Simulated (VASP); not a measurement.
# How the atoms sit in CrCuO₄

CrCuO₄, orthorhombic, space group Cmcm (No. 63); a = 5.397 Å, b = 8.623 Å and c = 5.806 Å. This is the relaxed structure, by PBEsol+U with D3(BJ) dispersion in VASP.

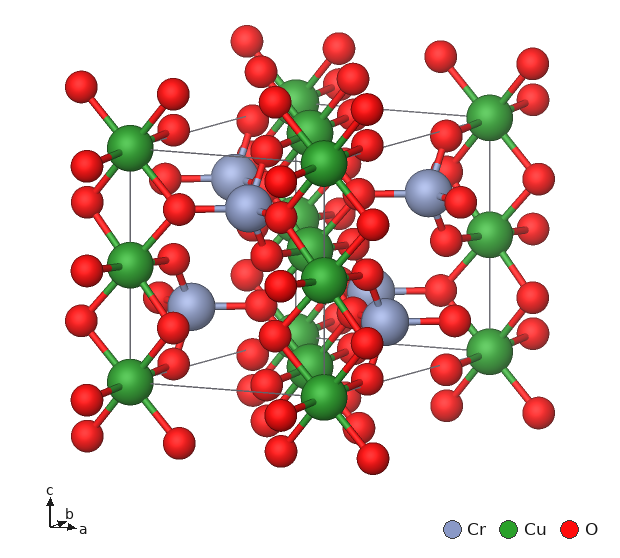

Thin lines mark the conventional cell. Atoms beyond the cell are drawn where they complete the neighbours of those inside.

**How many O atoms surround each Cr, and how are they arranged?** Four O, at the corners of a distorted tetrahedron, two at 1.59 Å and two at 1.72 Å.

**By how many O atoms is Cu surrounded, and in which shape?** Six O, at the corners of a distorted octahedron, four at 1.94 Å and two at 2.26 Å.

The run (VASP, cell relaxation, PBEsol+U+D3(BJ), spin-polarised, CrCuO4, 12 atoms, k-mesh 5×5×4, cutoff 520 eV) took 45 min on 8 MPI ranks of AMD EPYC 7R43 (Zen 3), shared host.
